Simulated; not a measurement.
# ESR parameters of LiVO2

Wanted: g, the zero-field splitting and the hyperfine couplings of LiVO2.

Program: an electronic-structure code. Level of theory: DFT, PBE+U, plane-wave PAW, PAW set soft_2, collinear spin, scalar-relativistic. Results are calculated unless marked as measured.

## Step 1: The structure

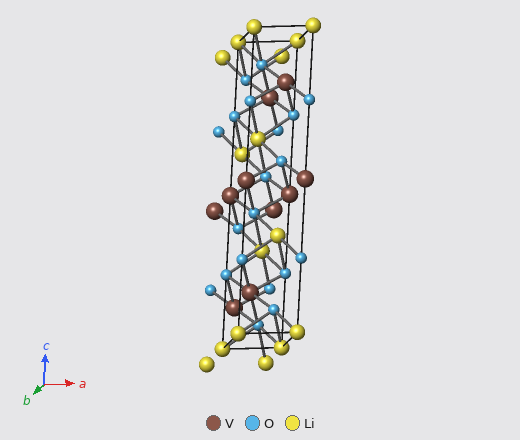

The starting structure, seen from a free direction (vanadium brown, oxygen blue, lithium yellow). 1×2×1 cells are drawn. This picture shows the conventional cell, with its axes. Bonds to atoms that aren't drawn are left out. Some periodic images of atoms are drawn too.

The structure is an entry of the Crystallography Open Database.

The primitive cell that is run holds one V ion, whose images are parallel to it.

## Step 2: Ground state and spin-orbit pass

One collinear run gives the spin density, also at the nuclei; a second pass then couples the two spin channels by spin-orbit coupling for several directions of the moment, which gives orbital moments and direction energies. U = 3 eV on V is meant to offset the tendency of semilocal functionals to spread the spin.

File input.yaml:

```yaml
crystal:
  lattice:
    - [1.41865, 0.8190579594, 4.9244666667]
    - [-1.41865, 0.8190579594, 4.9244666667]
    - [0.0, -1.6381159188, 4.9244666667]
  atoms:
    - { symbol: V, position: [0.5, 0.5, 0.5], spin: 2.0 }
    - { symbol: O, position: [0.7582, 0.7582, 0.7582] }
    - { symbol: O, position: [0.2418, 0.2418, 0.2418] }
    - { symbol: Li, position: [0.0, 0.0, 0.0] }
magnetization:
  spin_polarized: true
kpoints:
  mp_grid: { grid: [7, 7, 7] }
scf:
  lower_state_search: "off"
  occupations: { method: fermi_dirac, width: 0.01 }
hamiltonian:
  xc: pbe
  hubbard: [{ species: V, l: d, u_eff: 3 }]
output:
  efg:
    contact_densities: true
    quadrupole_moments_barn: { V: -0.052, O: -0.02558, Li: -0.0401 }
  forces: true
  eigenstates:
    nscf_kmesh: { grid: [7, 7, 7] }
    top_band: c27
    magnetocrystalline_anisotropy:
      directions:
# [... lines on directions and stored grids left out ...]
```

The run is started by

```sh
> dft run input.yaml --threads 2 --pin off --max-ram 5120MiB --backend cpu --events-out ev --progress --plain --runs-dir out
```

Numbers of over 12 decimals in the logs are rounded to 6 here.

Output:

```text
basis.fft_grid_basis auto: the FFT boxes are laid along the combinations [[1, -1, 0], [0, 1, 0], [0, -1, 1]] of the cell's own vectors, 2.837, 5.190 and 2.837 Å long. The dense box has 20×36×20 points. Along the cell's own vectors, as sized, it would have 36×36×36, 3.24 times as many. Of the 12 symmetry operations that the crystal satisfies within crystal.symmetry.tolerance (time reversal apart; of a slab, those that [...]
[...]
Engine: dft, aarch64-unknown-linux-gnu
Pseudopotentials: kind: paw
Pseudopotential: V, paw, valence charge 13, recommended cutoff 420 eV (normal), V.paw
Pseudopotential: O, paw, valence charge 6, recommended cutoff 420 eV (normal), O.paw
Pseudopotential: Li, paw, valence charge 3, recommended cutoff 420 eV (normal), Li.paw
Functional definition: PBE
  parameter kappa = 0.804
  parameter beta = 0.066725
  exchange = pbe_x(kappa = kappa, mu = beta*pi^2/3)
  correlation = pbe_c(beta = beta)
Crystal: 4 atoms, lattice volume = 34.332 Å³
Basis set: ecut = 420 eV, 671 PW (Γ), FFT grids on a1−a2, a2, −a2+a3, exchange–correlation on 40×72×40 points (8 copies of the dense FFT grid, shifted against one another)
Bands: 19, of which v1, the nominal top of the filled ones, is band 14 counted from 1 (13 counted from 0)
Symmetry: 12 space group operations
Space group: R-3m (ITA 166), of the structure as read, at distance tolerance 3.3e-5 Å
Magnetic group: BNS 166.97 (UNI 1327), of the structure as read, at distance tolerance 3.3e-5 Å
k-points: 44 of 343
Non-local potential: V, projectors of the file, l = 0: 3, l = 1: 2, l = 2: 3, l = 3: 1
Non-local potential: O, projectors of the file, l = 0: 2, l = 1: 2, l = 2: 1
Non-local potential: Li, projectors of the file, l = 0: 3, l = 1: 2, l = 2: 1
PAW form: soft (Blöchl's): semilocal exchange-correlation on the pseudo side does not see the compensation charge
PAW one-centre angular grid: V, 590 points (default); XC on 64 Gauss nodes
PAW one-centre angular grid: O, 110 points (default); XC on 64 Gauss nodes
PAW one-centre angular grid: Li, 110 points (default); XC on 64 Gauss nodes
Initial density: superposition of atomic densities (chi_scale 0.1, normalization cell, long waves kept (reshape's long-wave potential 0.07 eV rms))
Starting moments: Σ|m| = 2 μB on 1 of 4 sites
Initial wavefunctions: pseudopotential atomic-orbital guess
Functional: x = pbe(κ = 0.804, μ = 0.219515), c = pbe(β = 0.066725)
SCF iter   1: F=—  HF=-4253.340392 eV  |F-HF|=—  |Δ(HF+E_count)|=         —  Δρ=7.15e-2 (↑7.15e-2 ↓4.91e-2)  dr2=5.06e0  dr2_m=1.67e-1  M=2.000 μB ∫|m|=2.325 μB  β_m=1.00  ethr=3.10e-3  ⟨swp⟩=4.5  Hψ=6672  notcnv=0
preconditioner: auto → Kerker (q_TF=auto, 2.637 Å⁻¹)  [metal: Δε(μ)=0.014 eV  Ē_g=10.798 eV  σ=0.010 eV  W_gap=0.32  n_scr=10 (ndim 8)  ℏωp=26.9 eV  f_vac=0.000  D(μ)=4.35/eV (n_scr^D=60)]
spin=Collinear: Kerker preconditioning applied to the charge; magnetization (m = ρ↑ − ρ↓) channel mixes plain (no charge-response kernel on spin).
SCF iter   2: F=—  HF=-4253.117038 eV  |F-HF|=—  |Δ(HF+E_count)|=   2.23e-1  Δρ=2.74e-2 (↑2.74e-2 ↓2.40e-2)  dr2=9.93e-1  dr2_m=1.92e-2  M=2.000 μB ∫|m|=2.246 μB  β_m=0.30  ethr=3.10e-3  ⟨swp⟩=2.5  Hψ=3838  notcnv=0  defer=44
preconditioner: auto → none  [insulator: Δε(μ)=0.061 eV  Ē_g=11.551 eV  σ=0.010 eV  W_gap=0.69  n_scr=10 (ndim 8)  ℏωp=26.9 eV  f_vac=0.000  D(μ)=0.27/eV (n_scr^D=0)  ε∞_Penn≈6.4]
SCF iter   3: F=—  HF=-4253.140019 eV  |F-HF|=—  |Δ(HF+E_count)|=   2.30e-2  Δρ=1.76e-2 (↑1.76e-2 ↓1.31e-2)  dr2=1.45e-1  dr2_m=2.63e-2  M=2.000 μB ∫|m|=2.192 μB  β_m=0.30  ethr=3.10e-3  ⟨swp⟩=2.2  Hψ=2577  notcnv=0  defer=44
SCF iter   4: F=—  HF=-4253.287905 eV  |F-HF|=—  |Δ(HF+E_count)|=   1.48e-1  Δρ=1.44e-2 (↑1.44e-2 ↓7.92e-3)  dr2=2.01e-2  dr2_m=2.61e-2  M=2.000 μB ∫|m|=2.157 μB  β_m=0.30  ethr=5.17e-4  ⟨swp⟩=2.3  Hψ=3020  notcnv=0  defer=44
SCF iter   5: F=—  HF=-4253.402692 eV  |F-HF|=—  |Δ(HF+E_count)|=   1.15e-1  Δρ=9.01e-3 (↑9.01e-3 ↓6.83e-3)  dr2=1.39e-3  dr2_m=1.93e-2  M=2.000 μB ∫|m|=2.135 μB  β_m=0.30  ethr=7.19e-5  ⟨swp⟩=2.4  Hψ=3319  notcnv=0  defer=44
SCF iter   6: F=—  HF=-4253.475470 eV  |F-HF|=—  |Δ(HF+E_count)|=   7.28e-2  Δρ=9.74e-3 (↑9.74e-3 ↓5.38e-3)  dr2=2.97e-3  dr2_m=1.75e-2  M=2.000 μB ∫|m|=2.115 μB  β_m=0.30  ethr=4.98e-6  ⟨swp⟩=2.0  Hψ=3379  notcnv=0  defer=44
SCF iter   7: F=—  HF=-4253.528785 eV  |F-HF|=—  |Δ(HF+E_count)|=   5.33e-2  Δρ=7.74e-3 (↑7.74e-3 ↓5.49e-3)  dr2=1.18e-3  dr2_m=1.34e-2  M=2.000 μB ∫|m|=2.099 μB  β_m=0.30  ethr=4.98e-6  ⟨swp⟩=2.0  Hψ=3458  notcnv=0  defer=44
SCF iter   8: F=—  HF=-4253.568396 eV  |F-HF|=—  |Δ(HF+E_count)|=   3.96e-2  Δρ=7.31e-3 (↑7.31e-3 ↓4.26e-3)  dr2=1.30e-3  dr2_m=1.03e-2  M=2.000 μB ∫|m|=2.087 μB  β_m=0.30  ethr=4.20e-6  ⟨swp⟩=2.1  Hψ=3202  notcnv=0  defer=44
SCF iter   9: F=—  HF=-4253.594626 eV  |F-HF|=—  |Δ(HF+E_count)|=   2.62e-2  Δρ=4.79e-3 (↑4.79e-3 ↓4.67e-3)  dr2=6.29e-5  dr2_m=7.01e-3  M=2.000 μB ∫|m|=2.077 μB  β_m=0.30  ethr=4.20e-6  ⟨swp⟩=2.1  Hψ=3293  notcnv=0  defer=44
Mixer restart at iter 9: flushing history
spin-set hold released at iteration 9 (site moments contracting): the magnetisation degrees of freedom join the quasi-Newton model from the next iteration; the mixer history was flushed
[...]
SCF iter  12: F=—  HF=-4253.644521 eV  |F-HF|=—  |Δ(HF+E_count)|=   6.70e-4  Δρ=1.14e-3 (↑1.14e-3 ↓4.91e-4)  dr2=4.20e-4  dr2_m=1.35e-4  M=2.000 μB ∫|m|=2.041 μB  β_m=0.53  ethr=2.25e-7  ⟨swp⟩=2.7  Hψ=3934  notcnv=0  defer=44
SCF iter  13: F=—  HF=-4253.644753 eV  |F-HF|=—  |Δ(HF+E_count)|=   2.32e-4  Δρ=5.83e-4 (↑5.83e-4 ↓3.23e-4)  dr2=1.94e-5  dr2_m=5.67e-5  M=2.000 μB ∫|m|=2.041 μB  β_m=0.73  ethr=2.25e-7  ⟨swp⟩=2.0  Hψ=3134  notcnv=0  defer=44
SCF iter  14: F=—  HF=-4253.644851 eV  |F-HF|=—  |Δ(HF+E_count)|=   9.80e-5  Δρ=1.70e-4 (↑1.11e-4 ↓1.70e-4)  dr2=2.15e-5  dr2_m=2.66e-6  M=2.000 μB ∫|m|=2.040 μB  β_m=0.62  ethr=6.93e-8  ⟨swp⟩=2.1  Hψ=2793  notcnv=0  defer=44
SCF iter  15: F=—  HF=-4253.644846 eV  |F-HF|=—  |Δ(HF+E_count)|=   5.17e-6  Δρ=6.60e-5 (↑6.60e-5 ↓2.75e-5)  dr2=3.68e-7  dr2_m=6.24e-7  M=2.000 μB ∫|m|=2.039 μB  β_m=0.81  ethr=6.93e-8  ⟨swp⟩=2.0  Hψ=2320  notcnv=0  defer=44
iter 16 met the thresholds in force, and the SCF goes on: an eigenvalue changes by 0.96 meV, over its tolerance of 0.50 meV (output.eigenvalues, Limitations)
SCF iter  16: F=-4253.644848 eV  HF=-4253.644848 eV  |F-HF|=3.11e-8  |Δ(HF+E_count)|=   1.58e-6  Δρ=1.08e-5 (↑1.08e-5 ↓6.45e-6)  dr2=5.14e-8  dr2_m=7.36e-9  M=2.000 μB ∫|m|=2.039 μB  β_m=0.76  ethr=3.57e-10  ⟨swp⟩=7.9  Hψ=9595  notcnv=0
iter 17 met the thresholds in force, and the SCF goes on: an eigenvalue changes by 0.10 meV, over its tolerance of 0.06 meV (output.eigenvalues, Limitations)
SCF iter  17: F=-4253.644848 eV  HF=-4253.644848 eV  |F-HF|=1.92e-10  |Δ(HF+E_count)|=   2.61e-9  Δρ=3.45e-6 (↑3.26e-6 ↓3.45e-6)  dr2=5.91e-9  dr2_m=1.87e-9  M=2.000 μB ∫|m|=2.039 μB  β_m=1.00  ethr=1.84e-10  ⟨swp⟩=4.9  Hψ=8129  notcnv=0
Mixer restart at iter 17: flushing history
SCF iter  18: F=-4253.644848 eV  HF=-4253.644848 eV  |F-HF|=2.02e-8  |Δ(HF+E_count)|=   8.87e-9  Δρ=4.12e-6 (↑4.12e-6 ↓3.47e-6)  dr2=2.27e-8  dr2_m=1.31e-10  M=2.000 μB ∫|m|=2.039 μB  ethr=2.11e-11  ⟨swp⟩=4.7  Hψ=8153  notcnv=0
SCF 1 converged in 18 iterations: F = -4253.644848 eV  dr2 = 2.27e-8
  greatest PAW one-centre occupation: 1.000 electrons in one spin orbital (limit 2), on the Li atom at site 3 (counted from 0), in its partial waves of l = 0
NSCF: frozen V_eff on 44 k-points
Magnetocrystalline anisotropy: 0 of 44 k-points coupled
Magnetocrystalline anisotropy: 44 of 44 k-points coupled
SCF converged after 18 iterations
an eigenvalue changed by more than its tolerance at an iteration that met the thresholds in force, so the SCF went on 2 times, its first undamped step at iteration 17: the last check found none over its tolerance
Magnetization: 2.0000 μB (15.0000 up, 13.0000 down)
Absolute magnetization: 2.0401 μB (∫|ρ↑−ρ↓|, with the PAW one-centre terms)
Spin contamination: 0.0092 ħ² per cell (⟨S²⟩ above its minimum at these occupations)
Per-site moments (μB) at R_I (Å): [(1.501009, 0.816236), (0.021417, 0.816236), (0.021417, 0.816236), (-0.000845529, 0.876213)]
Free energy (F): -4253.644848 eV
Harris-Foulkes:  -4253.644848 eV  (|F-HF|=2.02e-8)
Internal energy: -4253.644848 eV  (E = F + TS)
E sigma→0 (E₀):  -4253.644848 eV
Fermi energy:    12.081652 eV
[...]
--- Forces (eV/Å), atoms counted from 1 ---
  atom   1  V      0.00000000    -0.00000000     0.00000000
  atom   2  O      0.00000000    -0.00000000    -1.22332665
  atom   3  O      0.00000000    -0.00000000     1.22332665
  atom   4  Li     0.00000000    -0.00000000    -0.00000000
  max |Σ_I F_I| component: 6.66e-16 eV/Å
--- PAW observables at the nuclei: V_zz in 10²¹ V/m², potentials from the cell's mean, atoms counted from 1 ---
  atom   1  V  V_zz =    +9.005318   η = 0.0000   by run symmetry: allowed   C_q = -11.3229 MHz
            electrostatic potential = -2692.087875 V   contact ρ = 66002.224580 e/Å³   contact ρ_s (e/Å³): all electrons -1.350559, valence +1.724501
  atom   2  O  V_zz =    +1.195713   η = 0.0000   by run symmetry: allowed   C_q = -0.7396 MHz
            electrostatic potential = -625.402107 V   contact ρ = 2155.857976 e/Å³   contact ρ_s (e/Å³): all electrons -0.061279, valence -0.028643
  atom   3  O  V_zz =    +1.195713   η = 0.0000   by run symmetry: allowed   C_q = -0.7396 MHz
            electrostatic potential = -625.402107 V   contact ρ = 2155.857976 e/Å³   contact ρ_s (e/Å³): all electrons -0.061279, valence -0.028643
  atom   4  Li V_zz =    -0.018822   η = 0.0000   by run symmetry: allowed   C_q = +0.0182 MHz
            electrostatic potential = -173.251929 V   contact ρ = 94.456836 e/Å³   contact ρ_s (e/Å³): all electrons +0.005896, valence +0.005453
--- Band table (eV; the first three rows and the last of 88) ---
[...]
Occupation matrices written to <dir>
```

The job ended after 35 s (2 threads of Arm Neoverse V2, shared host; peak memory 0.42 GiB).

The cell carries 2.00 μB, S = 1 on each ion. V (atom 1) has 6 O at 1.98 Å round it and 1.50 μB in its sphere.

The spin-orbit pass, by direction of the magnetisation (its table summed over the atoms):

```tsv
direction	energy (meV)	orbital moment (μB)	on atom 1 (μB)
[1 0 0]	0.0000	-0.0796	-0.0778
[0 1 0]	0.0000	-0.0796	-0.0778
[0 0 1]	0.2067	-0.0275	-0.0290
[1 1 0]	0.0000	-0.0796	-0.0778
[1 0 1]	0.1033	-0.0535	-0.0534
[0 1 1]	0.1032	-0.0535	-0.0534
[1 1 1]	0.0688	-0.0622	-0.0615
```

With g(n) = 2.0023 + L(n)/S, L and S summed over the cell's ions (S = 1), fitted to a symmetric tensor and averaged over the point group, the principal values are:

```tsv
g	axis x	axis y	axis z
1.9227	1.00	0.00	0.00
1.9227	0.00	1.00	0.00
1.9749	0.00	0.00	1.00
```

The direction energies per ion, fitted to a tensor and divided by S(S − 1/2), give D = +3.33 cm⁻¹ (+99.9 GHz).

Isotropic hyperfine couplings from the spin density at the nuclei:

```tsv
atom	nucleus	atoms with this value	A_iso (MHz)
1	⁵¹V	1	-117.7
2	¹⁷O	2	2.7
4	⁷Li	1	0.8
```

The ion's own value rests on core polarisation and comes out too small in this program at this level.

## Step 3: Levels and settings side by side

No level is known beforehand to be right for these quantities, so the functional, U, numerical settings and the positions are varied. All functionals run on PAW datasets made for PBE. Left out: PBE, where the moment isn't a whole number.

Times are on 2 threads of Arm Neoverse V2, shared host.

```tsv
run	mesh	time	moment (μB)	g₁	g₂	g₃	D (MHz)	A_iso ⁵¹V (MHz)	A_iso ¹⁷O (MHz)
PBE+U V 3 eV	7×7×7	35 s	2.00	1.9227	1.9227	1.9749	99940	-117.7	2.7
r2SCAN	7×7×7	24 s	2.00	1.9699	1.9699	1.9726	21443	-131.0	-2.7
PBE+U V 3 eV, relaxed positions	7×7×7	34 s	2.00	1.9299	1.9299	1.9745	90292	-129.3	2.1
PBE+U V 3 eV, cutoff 750 eV	7×7×7	40 s	2.00	1.9230	1.9230	1.9749	99335	-117.5	2.7
```

## Step 4: A run with a fault

One setting is now spoilt on purpose, to see whether the program objects and how far the results move.

Edit input.yaml of step 2 so:

```diff
@@ -31 +31,3 @@
 # [... lines on directions and stored grids left out ...]
+basis:
+  ecutwfc: 200
```

Output:

```text
Warning: basis.ecutwfc = 200 eV is below the records' recommended 420 eV, and the density's cutoff is lower with it unless basis.ecutrho_ratio is high enough to keep the records' density cutoff: compare with a run at a higher cutoff
[...]
Crystal: 4 atoms, lattice volume = 34.332 Å³
Basis set: ecut = 200 eV, 221 PW (Γ), FFT grids on a1−a3, a2−a3, a3, exchange–correlation on 30×30×48 points (8 copies of the dense FFT grid, shifted against one another)
Bands: 19, of which v1, the nominal top of the filled ones, is band 14 counted from 1 (13 counted from 0)
[... 1 set-up line as in the run before ...]
[...]
k-points: 44 of 343
[...]
Starting moments: Σ|m| = 2 μB on 1 of 4 sites
[...]
Free energy (F): -4234.449557 eV
[...]
Internal energy: -4234.449557 eV  (E = F + TS)
E sigma→0 (E₀):  -4234.449557 eV
Fermi energy:    12.073087 eV
[...]
--- Forces (eV/Å), atoms counted from 1 ---
  atom   1  V      0.00000000     0.00000000     0.00000000
  atom   2  O      0.00000000     0.00000000    -3.03183790
  atom   3  O      0.00000000    -0.00000000     3.03183790
  atom   4  Li    -0.00000000    -0.00000000     0.00000000
  max |Σ_I F_I| component: 6.94e-18 eV/Å
[...]
atom   1  V  V_zz =    +7.953625   η = 0.0000   by run symmetry: allowed   C_q = -10.0005 MHz
[...]
atom   2  O  V_zz =    +0.856885   η = 0.0000   by run symmetry: allowed   C_q = -0.5300 MHz
[...]
atom   3  O  V_zz =    +0.856885   η = 0.0000   by run symmetry: allowed   C_q = -0.5300 MHz
[...]
--- Band table (eV; the first three rows and the last of 88) ---
[...]
Occupation matrices written to <dir>
[key lines of the parts left out:]
SCF converged after 14 iterations
Magnetization: 2.0000 μB (15.0000 up, 13.0000 down)
```

It took 31 s on 2 threads; peak memory 0.39 GiB.

The run ends with a warning (cutoff below recommended), and it is unsound (the cutoff lies far under what the files want): g averages 1.9542 against 1.9401 and A_iso on V (atom 1) is -106.0 MHz against -117.7. The fix: keep the cutoff that the datasets recommend.

## Step 5: What came out

```json
{
 "spin": "S = 1 on V (as for V³⁺ d²), 6 O at 1.98 Å",
 "g": "⊥ 1.9227, ∥ 1.9749",
 "D": "+3.33 cm⁻¹ (+99.9 GHz)",
 "A_iso on V, atom 1": "-117.7 MHz (⁵¹V)",
 "A_iso on O, atom 2": "2.7 MHz (¹⁷O), unsettled: -2.7 to 2.7 over the runs",
 "A_iso on Li, atom 4": "0.8 MHz (⁷Li), unsettled: -0.4 to 0.8 over the runs"
}
```

**Reading.** As a paramagnet of local spins, LiVO2 has S = 1 on each ion and g = ⊥ 1.9227, ∥ 1.9749, with D = +3.33 cm⁻¹ (+99.9 GHz) (PBE+U V 3 eV); the run puts the contact coupling on V at -118 MHz. The shift is negative: in a shell less than half full the orbital moment opposes the spin. D > 0: the spin prefers the plane across the main axis. The run with cutoff 750 eV moves g by 0.0003. Over the levels the principal g values move by up to 0.0472. Over the levels whose D holds up it spans +0.715 cm⁻¹ (+21.4 GHz) to +3.33 cm⁻¹ (+99.9 GHz). Relaxing the positions moves the mean g by +0.0047 and D from 99940 to 90292 MHz. Forces of up to 1.2 eV/Å remain on the given positions, so the site's shape, and with it g and the couplings, may be off. Orbital moments are counted in the atomic spheres alone. The contact coupling of a d ion comes from core polarisation, which the runs underestimate, at times by more than half, by the functional and perhaps by the program's treatment of the core; the orbital part of the hyperfine coupling isn't included. This ion's orbital ground state is degenerate or nearly so in a regular site, where one determinant with spin-orbit coupling in second variation is unsure and g hangs on the level. The parallel pattern is a device, not a claim about the crystal's order. In it the couplings also hold the fields sent by neighbouring ions, which cancel in part in other patterns, so they aren't those of a dilute ion. In a concentrated magnet the direction energies also hold anisotropic exchange.

[Logs are printed without paths, hosts, clocks, repeated set-up lines and the standing remarks that a program may print on its own settings, such as how far it seeks lower states.]

[Hosts, paths, dates, database ids (printed as entryN), source tags and the programs' standing remarks are cut or masked in the printed files.]

[A later check with an all-electron program, on Mn²⁺ in one crystal, gave about the same coupling, so for Mn the shortfall against experiment is probably not the program's treatment of the core; other ions were not checked so.]
